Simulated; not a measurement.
# Run report: CH6BrGaSi, molecular dynamics (part 1 of 2)

CH6BrGaSi, SMILES C[SiH2][GaH][Br], computed with RKS revPBE/6-31G*.

The geometry comes from this level: PBE0-D4/def2-TZVP. Figures and captions count atoms from 1; the log counts them from 0 in places.

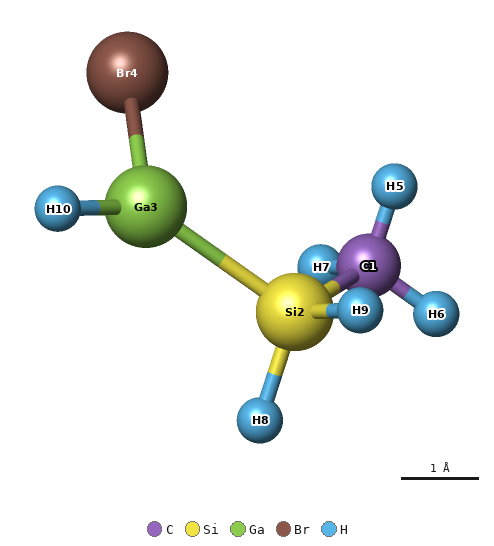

**Figure 1.** The starting structure (ball-and-stick view, seen at a tilt; atoms are numbered from 1 in the order of the input). Sticks mark near contacts.

Results in brief

- outcome: finished
- mean temperature over the second half: 768 K
- trajectory: 20 steps, 10 fs
- ensemble: nve
- temperature in the input: 1500 K
- time step: 0.5 fs
- potential energy (last step): −131409.7521 eV
- SCF solution under orbital rotations (last step): stable
- largest force (length of the vector) (last step): 4.076 eV/Å
- dipole moment (last step): 1.06 D
- hardware: 4 threads of AMD EPYC, 23 GiB of memory available, shared host
- wall time: 27 s (CPU time 97 s)
- peak memory: 0.47 GiB

So short a trajectory is not equilibrated.

The input
```yaml
crystal:
  periodic: [false, false, false]
  atoms:
    - {symbol: C, position_ang: [-0.194332, 1.289071, -0.847348]}
    - {symbol: Si, position_ang: [0.086681, -0.557652, -0.719152]}
    - {symbol: Ga, position_ang: [0.187031, -1.271075, 1.576717]}
    - {symbol: Br, position_ang: [-0.066158, 0.458713, 3.098871]}
    - {symbol: H, position_ang: [0.612467, 1.835001, -0.354530]}
    - {symbol: H, position_ang: [-0.238696, 1.602941, -1.892512]}
    - {symbol: H, position_ang: [-1.130312, 1.569600, -0.360387]}
    - {symbol: H, position_ang: [-1.007038, -1.314985, -1.393963]}
    - {symbol: H, position_ang: [1.362370, -0.953445, -1.383530]}
    - {symbol: H, position_ang: [0.387976, -2.658179, 2.275844]}
basis:
  gaussian: {orbitals: "6-31G*"}
hamiltonian: {xc: {name: revPBE}}
md: {timestep: 0.5 fs, n_steps: 20, ensemble: nve, temperature: 1500, initial_velocities: maxwell_boltzmann, seed: 375}
```

Run as:
```bash
dft run in.yaml --threads 4 --pin off --events-out ev --progress --plain --max-ram 10444MiB
```

What the program printed
```
Functional definition: revPBE
  name "revPBE"
  cite "Zhang & Yang, Phys. Rev. Lett. 80, 890 (1998) doi:10.1103/PhysRevLett.80.890"
  cite "Perdew, Burke & Ernzerhof, Phys. Rev. Lett. 77, 3865 (1996) doi:10.1103/PhysRevLett.77.3865"
  parameter kappa = 1.245
  parameter beta = 0.06672455060314922
  exchange = pbe_x(kappa = kappa, mu = beta*pi^2/3)
  correlation = pbe_c(beta = beta)
1387 factors; their error is unknown
mean field evaluation 1: about -131404.5455 eV, gradient 5.4e1 eV
mean field evaluation 2: about -131395.0466 eV, gradient 8.1e1 eV
mean field evaluation 4: about -131410.6919 eV, gradient 4.6e0 eV
mean field evaluation 8: about -131410.7477 eV, gradient 3.1e-1 eV
mean field evaluation 16: about -131410.6865 eV, gradient 1.5e-4 eV
mean field -131410.68650191 eV, -4829.2536555826 hartree, gradient 1.2e-5 eV, S^2 0.000000; 0 other end points of the search recorded, 0 dependent functions left out
the calculation of the forces begins
reference -131410.68655775 eV, -4829.2536576347 hartree; 46, 46 occupied and 70, 70 virtual orbitals, 1387 factors
md step     0: t =     0.00 fs  T =  1500.0 K  F+E_penalty+E_count = -131410.68650191 eV  E_kin = 1.551120 eV  conserved = -131409.13538192 eV  (28 SCF iters)
these checks for a lower state are left out or cut short: starts, cluster_reference, orbital_swaps, neighbouring_geometries, increment
1387 factors; their error is unknown
mean field -131410.66838342 eV, -4829.2529897405 hartree, gradient 1.4e-5 eV, S^2 0.000000; 0 other end points of the search recorded, 0 dependent functions left out
[... from here on the field's lines of each further geometry are left out, up to the last ...]
md step     1: t =     0.50 fs  T =  1482.6 K  F+E_penalty+E_count = -131410.66838342 eV  E_kin = 1.533144 eV  conserved = -131409.13523929 eV  (28 SCF iters)
md step     2: t =     1.00 fs  T =  1433.8 K  F+E_penalty+E_count = -131410.61727090 eV  E_kin = 1.482675 eV  conserved = -131409.13459615 eV  (28 SCF iters)
md step     3: t =     1.50 fs  T =  1363.0 K  F+E_penalty+E_count = -131410.54322518 eV  E_kin = 1.409502 eV  conserved = -131409.13372353 eV  (28 SCF iters)
md step     4: t =     2.00 fs  T =  1283.2 K  F+E_penalty+E_count = -131410.45986736 eV  E_kin = 1.326935 eV  conserved = -131409.13293192 eV  (29 SCF iters)
md step     5: t =     2.50 fs  T =  1206.1 K  F+E_penalty+E_count = -131410.37967285 eV  E_kin = 1.247238 eV  conserved = -131409.13243445 eV  (29 SCF iters)
md step     6: t =     3.00 fs  T =  1139.6 K  F+E_penalty+E_count = -131410.31067948 eV  E_kin = 1.178400 eV  conserved = -131409.13227992 eV  (29 SCF iters)
md step     7: t =     3.50 fs  T =  1086.2 K  F+E_penalty+E_count = -131410.25562852 eV  E_kin = 1.123245 eV  conserved = -131409.13238313 eV  (28 SCF iters)
md step     8: t =     4.00 fs  T =  1044.9 K  F+E_penalty+E_count = -131410.21313919 eV  E_kin = 1.080524 eV  conserved = -131409.13261560 eV  (29 SCF iters)
md step     9: t =     4.50 fs  T =  1012.2 K  F+E_penalty+E_count = -131410.17962141 eV  E_kin = 1.046737 eV  conserved = -131409.13288423 eV  (29 SCF iters)
md step    10: t =     5.00 fs  T =   984.1 K  F+E_penalty+E_count = -131410.15074809 eV  E_kin = 1.017592 eV  conserved = -131409.13315651 eV  (29 SCF iters)
md step    11: t =     5.50 fs  T =   956.1 K  F+E_penalty+E_count = -131410.12207044 eV  E_kin = 0.988634 eV  conserved = -131409.13343617 eV  (29 SCF iters)
md step    12: t =     6.00 fs  T =   923.9 K  F+E_penalty+E_count = -131410.08909996 eV  E_kin = 0.955377 eV  conserved = -131409.13372291 eV  (29 SCF iters)
md step    13: t =     6.50 fs  T =   883.4 K  F+E_penalty+E_count = -131410.04749618 eV  E_kin = 0.913530 eV  conserved = -131409.13396644 eV  (28 SCF iters)
md step    14: t =     7.00 fs  T =   831.6 K  F+E_penalty+E_count = -131409.99398046 eV  E_kin = 0.859936 eV  conserved = -131409.13404426 eV  (29 SCF iters)
md step    15: t =     7.50 fs  T =   768.3 K  F+E_penalty+E_count = -131409.92823827 eV  E_kin = 0.794447 eV  conserved = -131409.13379135 eV  (29 SCF iters)
md step    16: t =     8.00 fs  T =   698.4 K  F+E_penalty+E_count = -131409.85532372 eV  E_kin = 0.722224 eV  conserved = -131409.13309977 eV  (28 SCF iters)
md step    17: t =     8.50 fs  T =   633.3 K  F+E_penalty+E_count = -131409.78697175 eV  E_kin = 0.654887 eV  conserved = -131409.13208452 eV  (30 SCF iters)
md step    18: t =     9.00 fs  T =   588.2 K  F+E_penalty+E_count = -131409.73942462 eV  E_kin = 0.608245 eV  conserved = -131409.13118006 eV  (29 SCF iters)
md step    19: t =     9.50 fs  T =   576.1 K  F+E_penalty+E_count = -131409.72666298 eV  E_kin = 0.595710 eV  conserved = -131409.13095313 eV  (31 SCF iters)
the calculation of the forces begins
reference -131409.75209090 eV, -4829.2193166114 hartree; 46, 46 occupied and 70, 70 virtual orbitals, 1387 factors
1387 factors; their error is unknown
mean field evaluation 192: about -131409.8144 eV, gradient 1.0e-1 eV
mean field -131409.75203621 eV, -4829.2193146016 hartree, gradient 1.6e-5 eV, S^2 0.000000; 1 other end points of the search recorded, 0 dependent functions left out
the calculation of the forces begins
reference -131409.75209090 eV, -4829.2193166114 hartree; 46, 46 occupied and 70, 70 virtual orbitals, 1387 factors
md step    20: t =    10.00 fs  T =   599.9 K  F+E_penalty+E_count = -131409.75203621 eV  E_kin = 0.620379 eV  conserved = -131409.13165744 eV  (31 SCF iters)
```

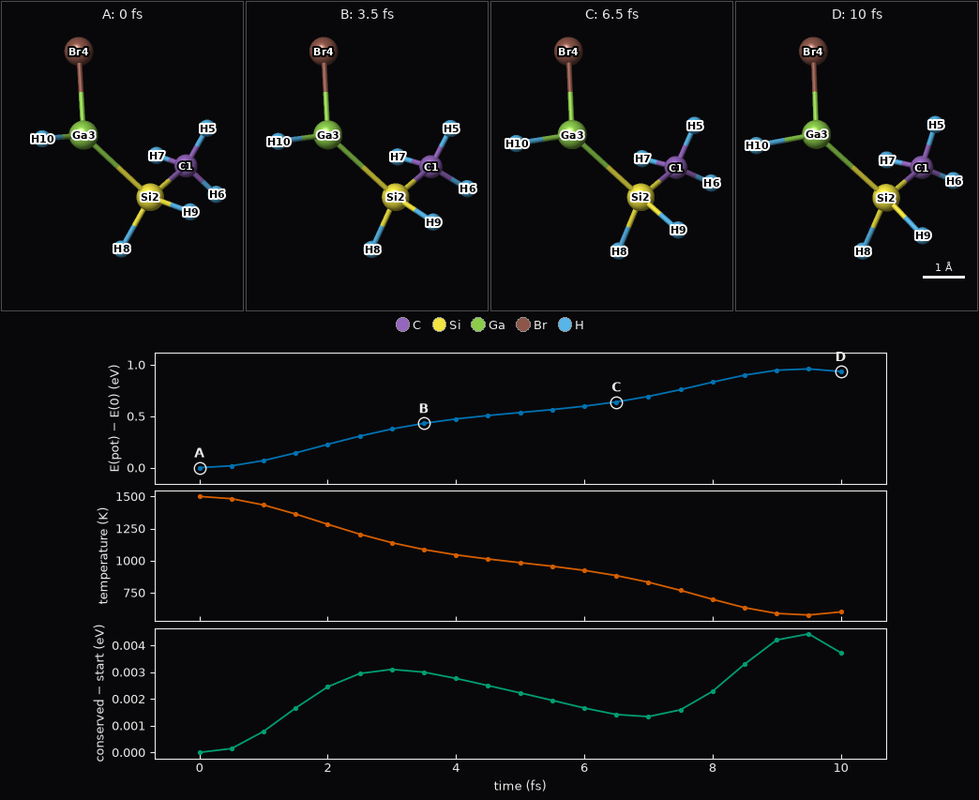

**Figure 2.** Frames of the molecular dynamics (ball-and-stick, seen at a tilt) above the curves, on which the letters mark them. The trajectory kept here has 21 frames over 10 fs. The temperature starts at 1500 K, ranges from 576 to 1500 K and averages 768 K over the second half. The potential energy ends 0.934 eV above its first value. The conserved quantity stays within 0.0044 eV. After an unweighted best fit of the last frame on the first, the root-mean-square displacement is 0.27 Å.

```
Total energy: -131409.75209090 eV, -4829.2193166114 hartree
Atom 0 at    -0.200004     1.298473    -0.898811 Å, force     1.489278     0.221336     3.787817 eV/Å
Atom 1 at     0.086887    -0.512776    -0.761974 Å, force     0.031609    -1.899091    -2.654251 eV/Å
Atom 2 at     0.215229    -1.309483     1.614372 Å, force    -0.960797    -0.496528    -0.344099 eV/Å
Atom 3 at    -0.074751     0.472981     3.092057 Å, force     0.156369     0.197313     0.200509 eV/Å
Atom 4 at     0.514752     1.829983    -0.202105 Å, force    -0.352324    -0.304195    -0.247968 eV/Å
Atom 5 at    -0.246167     1.947051    -1.693936 Å, force    -0.128698     1.010969    -2.998191 eV/Å
Atom 6 at    -1.138820     1.363134    -0.371331 Å, force    -0.960896     0.379413     0.410150 eV/Å
Atom 7 at    -1.140666    -1.034628    -1.593319 Å, force     0.225311    -0.134185     1.065193 eV/Å
Atom 8 at     1.050875    -1.152574    -1.854148 Å, force    -0.032100     0.525453     1.157679 eV/Å
Atom 9 at    -0.260605    -2.708813     2.347627 Å, force     0.532250     0.499514    -0.376838 eV/Å
Dipole moment:     0.140450    -0.047798    -0.163927 e Å
```

Trajectory as extended XYZ (Å, eV, eV/Å), 21 frames, from step=0 to step=20
```
10
Properties=species:S:1:pos:R:3:forces:R:3 step=0 time_fs=0.0 energy=-131410.68650 temperature=1500.0
C    -0.1943    1.2891   -0.8473   -0.0183   0.1164  -0.0326
Si    0.0867   -0.5577   -0.7192    0.0383  -0.2497   0.0885
Ga    0.1870   -1.2711    1.5767    0.0307  -0.2068  -0.2399
Br   -0.0662    0.4587    3.0989   -0.0492   0.3354   0.3708
H     0.6125    1.8350   -0.3545    0.2695   0.2134   0.1527
H    -0.2387    1.6029   -1.8925   -0.0200   0.1413  -0.3680
H    -1.1303    1.5696   -0.3604   -0.3214   0.1231   0.1502
H    -1.0070   -1.3150   -1.3940   -0.1928  -0.1562  -0.1311
H     1.3624   -0.9534   -1.3835    0.2306  -0.0911  -0.1290
H     0.3880   -2.6582    2.2758    0.0326  -0.2257   0.1385
10
Properties=species:S:1:pos:R:3:forces:R:3 step=1 time_fs=0.5 energy=-131410.66838 temperature=1482.6
C    -0.1930    1.2855   -0.8488   -0.6518   0.4173  -0.5849
Si    0.0866   -0.5547   -0.7207   -0.0174  -0.2453   0.0769
Ga    0.1885   -1.2729    1.5787   -0.0133  -0.1951  -0.2631
Br   -0.0666    0.4593    3.0984   -0.0384   0.3298   0.3615
H     0.5995    1.8299   -0.3589    0.5826   0.4288   0.4306
H    -0.2371    1.6466   -1.8992   -0.0300  -0.1942   0.1737
H    -1.1419    1.5582   -0.3557    0.0100   0.0492  -0.0101
H    -1.0021   -1.2928   -1.4084   -0.3330  -0.2461  -0.1313
H     1.3323   -0.9627   -1.4092    0.4461  -0.1306  -0.1765
H     0.3516   -2.6636    2.2819    0.0453  -0.2138   0.1232
10
Properties=species:S:1:pos:R:3:forces:R:3 step=2 time_fs=1.0 energy=-131410.61727 temperature=1433.8
C    -0.1919    1.2820   -0.8504   -1.2217   0.7438  -1.0661
Si    0.0866   -0.5518   -0.7223   -0.0587  -0.2611   0.0557
Ga    0.1901   -1.2747    1.5806   -0.0562  -0.2006  -0.2757
Br   -0.0670    0.4600    3.0980   -0.0274   0.3237   0.3518
H     0.5880    1.8259   -0.3622    0.8547   0.6200   0.6838
H    -0.2356    1.6898   -1.9055   -0.0409  -0.5398   0.6550
H    -1.1534    1.5470   -0.3510    0.3206  -0.0120  -0.1623
H    -0.9979   -1.2713   -1.4231   -0.4611  -0.3240  -0.1245
H     1.3032   -0.9723   -1.4354    0.6334  -0.1652  -0.2166
H     0.3154   -2.6695    2.2883    0.0572  -0.1848   0.0987
10
Properties=species:S:1:pos:R:3:forces:R:3 step=3 time_fs=1.5 energy=-131410.54323 temperature=1363.0
C    -0.1909    1.2787   -0.8522   -1.6670   1.0953  -1.4265
Si    0.0866   -0.5489   -0.7238   -0.0810  -0.3029   0.0149
Ga    0.1916   -1.2765    1.5826   -0.0990  -0.2218  -0.2786
Br   -0.0675    0.4606    3.0976   -0.0162   0.3172   0.3417
H     0.5785    1.8234   -0.3639    1.0455   0.7574   0.8840
H    -0.2342    1.7317   -1.9103   -0.0525  -0.8715   1.0421
H    -1.1642    1.5358   -0.3468    0.5892  -0.0564  -0.2949
H    -0.9948   -1.2505   -1.4381   -0.5704  -0.3867  -0.1072
H     1.2757   -0.9822   -1.4620    0.7818  -0.1906  -0.2413
H     0.2793   -2.6758    2.2948    0.0697  -0.1400   0.0658
10
Properties=species:S:1:pos:R:3:forces:R:3 step=4 time_fs=2.0 energy=-131410.45987 temperature=1283.2
C    -0.1903    1.2755   -0.8543   -1.9436   1.4764  -1.6393
Si    0.0865   -0.5461   -0.7254   -0.0817  -0.3746  -0.0554
Ga    0.1931   -1.2783    1.5845   -0.1432  -0.2563  -0.2734
Br   -0.0679    0.4613    3.0972   -0.0049   0.3103   0.3314
H     0.5715    1.8226   -0.3635    1.1233   0.8149   1.0076
H    -0.2329    1.7715   -1.9125   -0.0646  -1.1719   1.3240
H    -1.1736    1.5244   -0.3432    0.8028  -0.0822  -0.4008
H    -0.9931   -1.2306   -1.4534   -0.6553  -0.4322  -0.0767
H     1.2501   -0.9927   -1.4893    0.8832  -0.2024  -0.2436
H     0.2434   -2.6825    2.3016    0.0840  -0.0822   0.0260
```
